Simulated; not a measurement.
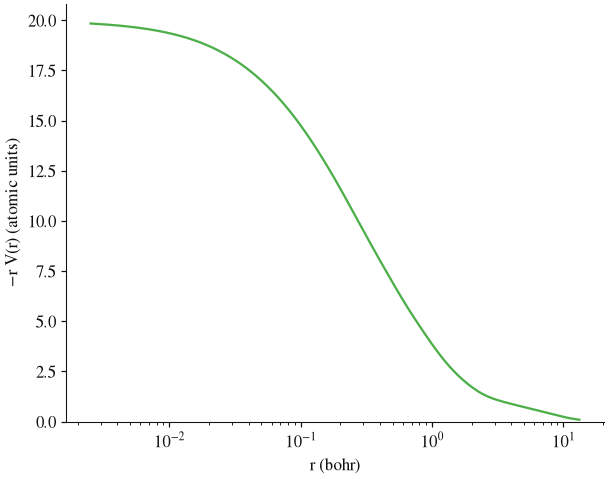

The neutral calcium atom in the configuration [Ar] 4s2. All numbers are computed, not measured: scalar-relativistic Kohn-Sham, LDA (Slater exchange, VWN5 correlation), spin-polarised, spherical densities, point nucleus (the in-house radial solver).

The plot shows the screened charge −r V(r) of the Kohn-Sham potential.

Question: Read the plot.

Answer: Close to the nucleus it reaches 19.8, near the nuclear charge 20. It falls through 10, midway between the nuclear and the ionic charge, at r = 0.27 bohr, and stands at 0.09 at the end of the plot (r = 13 bohr); the net charge is 0. The exact potential would level off one unit above the net charge.

Cost: the run behind this took 0.12 s (wall time) on one thread (processor not recorded).
